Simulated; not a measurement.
**Run report: LiZr16O32 (charge +1), single-point calculation (part 1 of 2)**

System: LiZr16O32 (defect cell, 49 atoms in the cell, total charge +1).
Method: DFT PBE, scalar-relativistic, plane waves, PAW, spin-polarised.

The structure derives from an entry of the Crystallography Open Database.

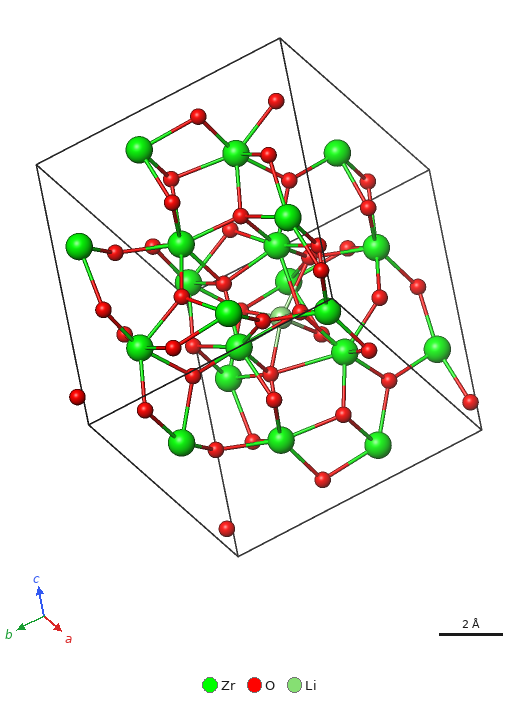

Fig. 1: The structure (ball-and-stick view of the cell of the calculation, seen at an oblique angle). An atom can appear more than once, as a periodic image.

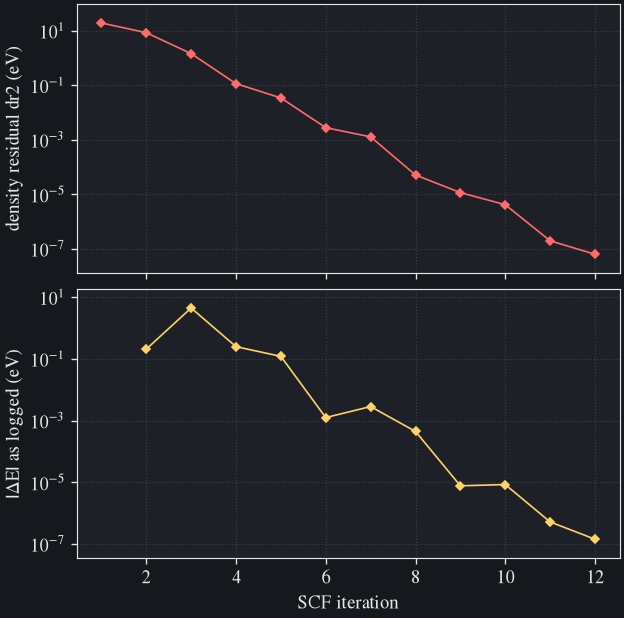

Fig. 2: Convergence of the self-consistent field: density residual dr2 and size of the energy change against the SCF iteration. The residual falls at every step.

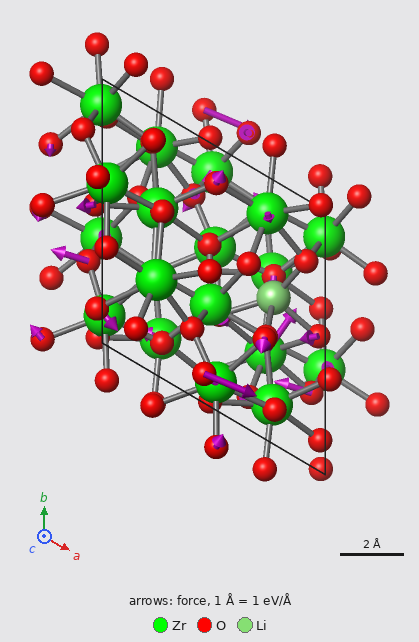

Fig. 3: Forces on the atoms as pink arrows (ball-and-stick view of the cell of the calculation, along the c axis; bonded neighbours outside the cell are drawn too); the smallest are left out. The largest act on O45 (1.86 eV/Å); Zr1 (1.78 eV/Å); Zr14 (1.69 eV/Å); Zr11 (1.48 eV/Å), among others. Atoms are counted from 1 in the order of the input and aren't labelled in the picture. The geometry is not a stationary point of this energy.

The input and output of the run follow.

## Input file
```yaml
crystal:
  lattice:
    - [-5.26, 5.068, 5.077]
    - [5.26, -5.068, 5.077]
    - [5.26, 5.068, -5.077]
  atoms:
    - { symbol: Zr, position: [0.7314880212, 0.328001758, 0.3224875889], spin: 0.14 }
    - { symbol: Zr, position: [0.2447349049, 0.8639601041, 0.3529363541] }
    - { symbol: Zr, position: [0.2434364764, 0.3607257706, 0.8546732452] }
    - { symbol: Zr, position: [0.7406093363, 0.8612375972, 0.8531790462] }
    - { symbol: Zr, position: [0.2603199132, 0.1463213441, 0.1527166721] }
    - { symbol: Zr, position: [0.7595570084, 0.6433794361, 0.1525373229] }
    - { symbol: Zr, position: [0.7604593726, 0.1457172768, 0.6508081207] }
    - { symbol: Zr, position: [0.2467709271, 0.633930082, 0.640939882] }
    - { symbol: Zr, position: [0.0103344408, 0.1092586796, 0.3684625511] }
    - { symbol: Zr, position: [0.5058288057, 0.6139326907, 0.3668188977] }
    - { symbol: Zr, position: [0.5093619661, 0.1051378019, 0.8671178402] }
    - { symbol: Zr, position: [0.0224483373, 0.6165628267, 0.8818708706] }
    - { symbol: Zr, position: [0.9955675797, 0.3946258909, 0.1314019371] }
    - { symbol: Zr, position: [0.4927536483, 0.8932727909, 0.1285725848], spin: 0.08 }
    - { symbol: Zr, position: [0.4858947743, 0.3876173578, 0.6368239643] }
    - { symbol: Zr, position: [0.9946516006, 0.8993425552, 0.6335644616] }
    - { symbol: O, position: [0.9377793494, 0.2790772736, 0.2936662269] }
    - { symbol: O, position: [0.408443944, 0.7624697052, 0.279074535] }
    - { symbol: O, position: [0.402897607, 0.2557169286, 0.7810075819] }
    - { symbol: O, position: [0.9140343578, 0.7660830353, 0.7880721238], spin: 0.2 }
    - { symbol: O, position: [0.2333053173, 0.3824754986, 0.2164276975] }
    - { symbol: O, position: [0.7324850572, 0.880655748, 0.2167651307] }
    - { symbol: O, position: [0.7331711444, 0.3892672834, 0.7179394534] }
    - { symbol: O, position: [0.2247511521, 0.8750939531, 0.7141927935] }
    - { symbol: O, position: [0.9795772049, 0.0115630489, 0.1021464303] }
    - { symbol: O, position: [0.4822142021, 0.5127572235, 0.1031063586] }
    - { symbol: O, position: [0.4836838195, 0.0197344014, 0.6021180137] }
    - { symbol: O, position: [0.9678574103, 0.5088738063, 0.5987148113] }
    - { symbol: O, position: [0.6568026983, 0.1234477454, 0.3946564522] }
    - { symbol: O, position: [0.1659295857, 0.6337863245, 0.3979850688] }
    - { symbol: O, position: [0.1513351729, 0.1299557267, 0.8976622041] }
    - { symbol: O, position: [0.6568320943, 0.6278193897, 0.90128117] }
    - { symbol: O, position: [0.7277018728, 0.3782439543, 0.1048071236] }
    - { symbol: O, position: [0.2306789577, 0.8847667814, 0.1168871219] }
    - { symbol: O, position: [0.2302643667, 0.383378957, 0.6189536588] }
    - { symbol: O, position: [0.7283361679, 0.8850627745, 0.6158096007] }
    - { symbol: O, position: [0.5252710908, 0.3692668388, 0.392216425], spin: 0.2 }
    - { symbol: O, position: [0.020733474, 0.8684456381, 0.3885606194] }
    - { symbol: O, position: [0.0190449076, 0.3708195327, 0.8878992003] }
    - { symbol: O, position: [0.5113766782, 0.8612906667, 0.8767300883] }
    - { symbol: O, position: [0.2676815316, 0.1340828181, 0.4026705213] }
    - { symbol: O, position: [0.768903553, 0.637335489, 0.4077467896], spin: 0.2 }
    - { symbol: O, position: [0.7722319095, 0.13308614, 0.9042852451] }
    - { symbol: O, position: [0.2690789082, 0.6324658227, 0.90165716] }
    - { symbol: O, position: [0.4571518314, 0.111436956, 0.0846552445] }
    - { symbol: O, position: [0.9805395536, 0.6193424941, 0.100117343] }
    - { symbol: O, position: [0.9765503944, 0.1190351877, 0.5960172522] }
    - { symbol: O, position: [0.4804774128, 0.6121540161, 0.5967234007] }
    - { symbol: Li, position: [0.7676333256, 0.5546506402, 0.583432584], spin: 0.2 }
magnetization:
  spin_polarized: true
total_charge: 1
basis:
  ecutwfc: 420
  fft_grid_basis: typed
kpoints:
  mp_grid: { grid: [2, 2, 2] }
hamiltonian:
  xc: pbe
  pseudopotentials: { kind: paw }
scf:
  occupations: { method: gaussian, width: 0.05 }
output:
  forces: true
  stress: false
  eigenvalues: true
  bader: true
  write_density: true
  volumetric_format: npy
  populations: true
```

Launched with:
```bash
dft run input.yaml --threads 4 --pin off --max-ram 10240MiB --backend cpu --events-out ev --progress --plain --runs-dir out
```

## The program's output
```
Engine: dft, aarch64-unknown-linux-gnu
Pseudopotentials: kind: paw
Pseudopotential: Zr, paw, valence charge 12, recommended cutoff 420 eV (normal), Zr.paw
Pseudopotential: O, paw, valence charge 6, recommended cutoff 420 eV (normal), O.paw
Pseudopotential: Li, paw, valence charge 3, recommended cutoff 420 eV (normal), Li.paw
Functional definition: PBE
  parameter kappa = 0.804
  parameter beta = 0.06672455060314922
  exchange = pbe_x(kappa = kappa, mu = beta*pi^2/3)
  correlation = pbe_c(beta = beta)
Crystal: 49 atoms, lattice volume = 541.364 Å³
Basis set: ecut = 420 eV, 10541 PW (Γ), exchange–correlation on 120×120×120 points (8 copies of the dense FFT grid, shifted against one another)
Bands: 243, of which v1, the nominal top of the filled ones, is band 193 counted from 1 (192 counted from 0)
Symmetry: 1 space group operations
Space group: P1 (ITA 1), of the structure as read, at distance tolerance 8.2e-5 Å
Magnetic group: BNS 1.1 (UNI 1), of the structure as read, at distance tolerance 8.2e-5 Å
k-points: 8
Non-local potential: Zr, projectors of the file, l = 0: 3, l = 1: 2, l = 2: 2, l = 3: 2
Non-local potential: O, projectors of the file, l = 0: 2, l = 1: 2, l = 2: 1
Non-local potential: Li, projectors of the file, l = 0: 3, l = 1: 2, l = 2: 1
PAW form: soft (Blöchl's): semilocal exchange-correlation on the pseudo side does not see the compensation charge
PAW one-centre angular grid: Zr, 590 points (default); XC on 64 Gauss nodes
PAW one-centre angular grid: O, 110 points (default); XC on 64 Gauss nodes
PAW one-centre angular grid: Li, 110 points (default); XC on 64 Gauss nodes
Initial density: superposition of atomic densities (chi_scale 0.1, normalization cell, long waves kept (reshape's long-wave potential 0.06 eV rms))
Starting moments: Σ|m| = 1.02 μB on 6 of 49 sites
Initial wavefunctions: pseudopotential atomic-orbital guess
Functional: x = pbe(κ = 0.804, μ = 0.2195149727645171), c = pbe(β = 0.06672455060314922)
SCF iter   1: F=—  HF=-85395.888286 eV  |F-HF|=—  |Δ(HF+E_count)|=         —  Δρ=3.03e-2 (↑3.03e-2 ↓3.01e-2)  dr2=1.91e1  dr2_m=9.67e-2  M=0.000 μB ∫|m|=0.125 μB  β_m=0.30  ethr=3.10e-3  ⟨swp⟩=4.9  Hψ=14406  notcnv=0  defer=213
Mixer restart at iter 1: flushing history
preconditioner: auto → Resta (q_TF=auto, 2.579 Å⁻¹)  ε∞=4.2  [insulator: Δε(μ)=2.338 eV  Ē_g=16.837 eV  σ=0.050 eV  W_gap=1.00  n_scr=148 (ndim 8)  ℏωp=29.9 eV  f_vac=0.000  D(μ)=0.00/eV (n_scr^D=0)  ε∞_Penn≈4.2]
spin=Collinear: Resta preconditioning applied to the charge; magnetization (m = ρ↑ − ρ↓) channel mixes plain (no charge-response kernel on spin).
SCF iter   2: F=—  HF=-85396.093448 eV  |F-HF|=—  |Δ(HF+E_count)|=   2.05e-1  Δρ=2.11e-2 (↑2.04e-2 ↓2.11e-2)  dr2=8.42e0  dr2_m=5.04e-2  M=0.000 μB ∫|m|=0.098 μB  β_m=0.53  ethr=3.10e-3  ⟨swp⟩=2.0  Hψ=4591  notcnv=0  defer=689
SCF iter   3: F=—  HF=-85400.523177 eV  |F-HF|=—  |Δ(HF+E_count)|=    4.43e0  Δρ=7.76e-3 (↑7.72e-3 ↓7.76e-3)  dr2=1.44e0  dr2_m=3.85e-3  M=0.000 μB ∫|m|=0.046 μB  β_m=0.61  ethr=2.18e-3  ⟨swp⟩=2.3  Hψ=6029  notcnv=0  defer=689
SCF iter   4: F=—  HF=-85400.771613 eV  |F-HF|=—  |Δ(HF+E_count)|=   2.48e-1  Δρ=2.92e-3 (↑2.92e-3 ↓2.89e-3)  dr2=1.14e-1  dr2_m=7.26e-5  M=0.000 μB ∫|m|=0.007 μB  β_m=0.75  ethr=3.73e-4  ⟨swp⟩=2.2  Hψ=6433  notcnv=0  defer=690
SCF iter   5: F=—  HF=-85400.891802 eV  |F-HF|=—  |Δ(HF+E_count)|=   1.20e-1  Δρ=1.30e-3 (↑1.30e-3 ↓1.29e-3)  dr2=3.42e-2  dr2_m=3.84e-6  M=0.000 μB ∫|m|=0.002 μB  β_m=0.69  ethr=2.96e-5  ⟨swp⟩=2.0  Hψ=6043  notcnv=0  defer=690
SCF iter   6: F=—  HF=-85400.890549 eV  |F-HF|=—  |Δ(HF+E_count)|=   1.25e-3  Δρ=3.98e-4 (↑3.95e-4 ↓3.98e-4)  dr2=2.78e-3  dr2_m=2.56e-6  M=0.000 μB ∫|m|=0.001 μB  β_m=0.78  ethr=8.87e-6  ⟨swp⟩=2.0  Hψ=5872  notcnv=0  defer=690
SCF iter   7: F=—  HF=-85400.893387 eV  |F-HF|=—  |Δ(HF+E_count)|=   2.84e-3  Δρ=2.52e-4 (↑2.46e-4 ↓2.52e-4)  dr2=1.28e-3  dr2_m=2.95e-7  M=0.000 μB ∫|m|=0.000 μB  β_m=0.72  ethr=7.20e-7  ⟨swp⟩=2.0  Hψ=5936  notcnv=0  defer=690
SCF iter   8: F=—  HF=-85400.893831 eV  |F-HF|=—  |Δ(HF+E_count)|=   4.44e-4  Δρ=4.81e-5 (↑4.81e-5 ↓4.74e-5)  dr2=5.13e-5  dr2_m=1.32e-8  M=0.000 μB ∫|m|=0.000 μB  β_m=0.81  ethr=3.31e-7  ⟨swp⟩=2.0  Hψ=5936  notcnv=0  defer=690
SCF iter   9: F=—  HF=-85400.893839 eV  |F-HF|=—  |Δ(HF+E_count)|=   7.71e-6  Δρ=2.59e-5 (↑2.59e-5 ↓2.58e-5)  dr2=1.16e-5  dr2_m=4.98e-10  M=0.000 μB ∫|m|=0.000 μB  β_m=0.81  ethr=1.33e-8  ⟨swp⟩=2.0  Hψ=5885  notcnv=0  defer=690
SCF iter  10: F=—  HF=-85400.893847 eV  |F-HF|=—  |Δ(HF+E_count)|=   8.45e-6  Δρ=1.52e-5 (↑1.52e-5 ↓1.52e-5)  dr2=4.18e-6  dr2_m=1.25e-10  M=0.000 μB ∫|m|=0.000 μB  β_m=0.74  ethr=3.00e-9  ⟨swp⟩=2.0  Hψ=5936  notcnv=0  defer=690
SCF iter  11: F=—  HF=-85400.893848 eV  |F-HF|=—  |Δ(HF+E_count)|=   5.20e-7  Δρ=3.40e-6 (↑3.40e-6 ↓3.38e-6)  dr2=1.98e-7  dr2_m=5.40e-11  M=0.000 μB ∫|m|=0.000 μB  β_m=0.79  ethr=1.08e-9  ⟨swp⟩=2.0  Hψ=5936  notcnv=0  defer=690
SCF iter  12: F=-85400.893848 eV  HF=-85400.893848 eV  |F-HF|=2.96e-8  |Δ(HF+E_count)|=   1.43e-7  Δρ=1.91e-6 (↑1.90e-6 ↓1.91e-6)  dr2=6.41e-8  dr2_m=8.17e-12  M=0.000 μB ∫|m|=0.000 μB  ethr=2.59e-11  ⟨swp⟩=10.0  Hψ=16587  notcnv=0
SCF 1 converged in 12 iterations: F = -85400.893848 eV  dr2 = 6.41e-8
  greatest PAW one-centre occupation: 1.000 electrons in one spin orbital (limit 2), on the Li atom at site 48 (counted from 0), in its partial waves of l = 0
WARN: the starting moments were not kept: the SCF closed with an absolute magnetisation of 4.3e-6 μB, where they sum to 1.02 μB in size (6 sites). That is at most 0.1 of that sum. Measured as dr2_m measures the in/out step, that magnetisation stands 1.4e-12 eV from none, at or under the dr2_threshold of 1.0e-7 eV: it is no larger than a step whose dr2_m would equal this threshold. The system may hold no moment; this SCF shows only that its start led to no more than that. To try another start: raise the starting moments (crystal.atoms[].spin, magnetization.per_species, magnetization.initial_magnetization, or on a non-collinear deck that types none of these the spinor_matrix: blocks that start its atoms; where the total moment is fixed, keep their sum and leave initial_magnetization as it is; typed ones take the place of any that the run laid by itself, positive ones on a crystal's lanthanoids without a Hubbard term where scf.initial_density.shell_occupations: [] is typed) or, if the notice of its spin-set hold's release reads "site moments contracting" or "site moments show no strong build", lengthen the hold (scf.mixing.spin_hold: { on: { confirm: 4 } }). Each may lead to a state that holds a moment. A second SCF, from the converged charge density, with the starting moments and any scf.initial_density.shell_occupations laid on it anew, would have followed, and was not run: the deck does not ask for one (magnetization.retry_lost_moments is false, the default). To let it run, set magnetization.retry_lost_moments: true and run the deck again, where that key's refused combinations let it; where memory then withholds it, that run's warning says so.
SCF converged after 12 iterations
Magnetization: 0.0000 μB (193.0000 up, 193.0000 down)
Absolute magnetization: 0.0000 μB (∫|ρ↑−ρ↓|, with the PAW one-centre terms)
Spin contamination: 0.0000 ħ² per cell (⟨S²⟩ above its minimum at these occupations)
Per-site moments (μB) at R_I (Å): [(-2.8482574249344312e-8, 0.857717229775047), (-9.892628263694424e-9, 0.8398817137147208), (-7.756942271641002e-9, 0.8384361718859412), (7.076369246340462e-9, 0.8399493790900457), (7.316034972316035e-9, 0.8522221222217893), (-2.0364314282486205e-9, 0.8395523394402409), (-1.932946261471033e-8, 0.8462263473094405), (-2.2807125956699366e-8, 0.8347509648348372), (-1.3857192521716785e-8, 0.8376739913906133), (1.3526153759485273e-8, 0.8300451872846846), (-1.5082497032645472e-8, 0.8523890075377007), (5.389921310199721e-9, 0.8615107053976055), (-1.3206803139734587e-8, 0.8395402690573183), (-2.8909336967032246e-8, 0.8475463572812209), (-1.0191202725849045e-8, 0.8470576795539868), (3.0680298433761664e-8, 0.8374060671518787), (1.0330713865670001e-7, 0.8376739913906133), (5.1555520106156146e-8, 0.8300451872846846), (1.1203929613125726e-8, 0.8523890075377007), (-4.085475019290423e-7, 0.7283373886330066), (9.65122377228163e-9, 0.8395402690573183), (4.4608479735484825e-8, 0.8475463572812209), (1.0531322581682551e-7, 0.8470576795539868), (1.6503564617402775e-8, 0.8374060671518787), (1.3156689584709019e-8, 0.8399493790900457), (1.4377322325922744e-8, 0.8384361718859412), (6.677785171049138e-9, 0.8398817137147208), (2.0675046147849185e-7, 0.796182458744623), (1.2696371843457683e-7, 0.8462263473094405), (1.0486913849306885e-8, 0.8347509648348372), (1.7315931283579188e-8, 0.8522221222217893), (3.534160032654256e-8, 0.8395523394402409), (5.7800607756669196e-8, 0.8687524622100007), (1.8012958516912838e-8, 0.8774225806397817), (-5.779743484598965e-9, 0.8766734340101217), (2.0755203231956017e-8, 0.8843568784843907), (-3.3859264765603685e-7, 0.7742286341595654), (1.7934099144156073e-10, 0.8811713476081267), (5.6999609591272835e-9, 0.8842145276416207), (2.3595225442173237e-8, 0.8752602570789764), (-1.6672296877187871e-9, 0.8730617250392005), (-3.5186783502943516e-7, 0.7914514928749236), (-9.989353873995322e-9, 0.8824837111497741), (2.3534073143206187e-8, 0.8615107053976055), (6.76279718263533e-8, 0.8787274116321577), (-5.347397788681033e-9, 0.8646702098657093), (-8.472727801727408e-9, 0.878025518104851), (5.362909891608892e-8, 0.8822160555681746), (1.720318325444218e-8, 0.7283373886330066)]
Free energy (F): -85400.893848 eV
Harris-Foulkes:  -85400.893848 eV  (|F-HF|=2.96e-8)
Internal energy: -85400.893848 eV  (E = F + TS)
E sigma→0 (E₀):  -85400.893848 eV
Fermi energy:    12.966982 eV
--- Per-component energies (eV) ---
  E_band       = -1206.607304
  E_kinetic    = 11025.955824
  E_local      = -18826.547024  (includes V_loc(G=0)·N_el)
  E_nonlocal   = 2708.594733
  E_hartree    = 6215.369235
  E_xc         = -4996.432136
  E_vxc        = -6131.626572  (∫ρ·V_xc dr)
  E_paw        = -52324.176893  (= ΣΔE_a)
  E_vpaw       = -2413.805968  (= ΣTr[D̂ρ^β])
  E_aug_tail   = 0.079556  (compensation charges beyond the density's cutoff)
  E_ewald      = -29203.737144
  E_smearing   = -0.000000  (= −TS)
  E_closure    = 0.000000  (closes the sum)
  E_deformation_potential = 21.401397  (in the stress; not in F)
  Σ components = -85400.893848   (vs F -85400.893848, Δ=0.00e0)
--- Forces (eV/Å), atoms counted from 1 ---
  atom   1  Zr     1.32682230     0.26936313     1.15608332
  atom   2  Zr     0.12637845    -0.08993325    -0.15859564
  atom   3  Zr     0.00538379     0.01050941    -0.02858134
  atom   4  Zr    -0.37430941     0.09318233     0.05671667
  atom   5  Zr     0.34365681    -0.56416138    -0.48448422
  atom   6  Zr    -0.08764122    -0.14920640     0.14577306
  atom   7  Zr     0.20380032     0.47207952    -0.15423347
  atom   8  Zr    -0.12479068     0.09737891     0.22150920
  atom   9  Zr    -0.27836950     0.65299232    -0.03018578
  atom  10  Zr     0.11825214    -0.03088251    -0.04363940
  atom  11  Zr    -0.54500027    -1.31733783     0.39947871
  atom  12  Zr     0.22241632    -0.04911903    -0.19535959
  atom  13  Zr    -0.18892778    -0.15790946     0.55425633
  atom  14  Zr    -0.73091803     0.16159171    -1.52065183
  atom  15  Zr     0.14326092     0.05912803    -0.01956280
  atom  16  Zr     0.12819129     0.00507655     0.03370739
  atom  17  O      0.48695707    -0.85209969    -0.88362849
  atom  18  O     -0.10252571    -0.22405608     0.33264848
  atom  19  O     -0.14133415     0.24301706    -0.12686526
  atom  20  O     -0.07435667     0.02380499     0.00926004
  atom  21  O     -0.02391448     0.06762116    -0.10050800
  atom  22  O      0.36931445    -0.50298054    -0.07161130
  atom  23  O     -0.13000010    -0.01586191     0.00172059
  atom  24  O      0.01343568     0.18769041     0.09176565
  atom  25  O      0.11043845     0.03939112     0.04601651
  atom  26  O      0.02211944     0.07142056     0.00914319
  atom  27  O      0.11202350     0.11791067     0.01956028
  atom  28  O     -0.28720681    -0.58172079    -0.30029794
  atom  29  O     -0.53421879    -0.64402702     0.48458458
  atom  30  O     -0.03577513     0.06352582    -0.13435303
  atom  31  O      0.02336670     0.21919795    -0.03519014
  atom  32  O      0.07322817     0.05159963    -0.01183748
  atom  33  O     -0.03865378     0.44403051    -0.60958365
  atom  34  O     -0.02963186     0.11028959     0.26618100
  atom  35  O      0.02117605    -0.17480110    -0.03534982
  atom  36  O      0.01817906    -0.02496262     0.05418750
  atom  37  O     -0.51852131     0.16035133     0.23997680
  atom  38  O      0.03937136    -0.09269548    -0.02225566
  atom  39  O     -0.02406568     0.00869021    -0.07403323
  atom  40  O      0.59372274     0.22433541     0.08199799
  atom  41  O      0.00760775    -0.07912402     0.05306287
  atom  42  O     -0.28841500     0.20137443    -0.24083340
  atom  43  O      0.20989550    -0.08624518    -0.15798241
  atom  44  O      0.24261179     0.13856186     0.21746433
  atom  45  O     -0.67953029     1.41125438     0.99470963
  atom  46  O     -0.04404344     0.04370047    -0.06400574
  atom  47  O      0.01635152    -0.08912496     0.00408871
```

Cost: the run behind this (49 atoms in its input) took 5.2 min (wall time) on 4 threads of Arm Neoverse N1, with a peak memory of 3.6 GiB. The host was shared, so the time is rough. The program was a development build.
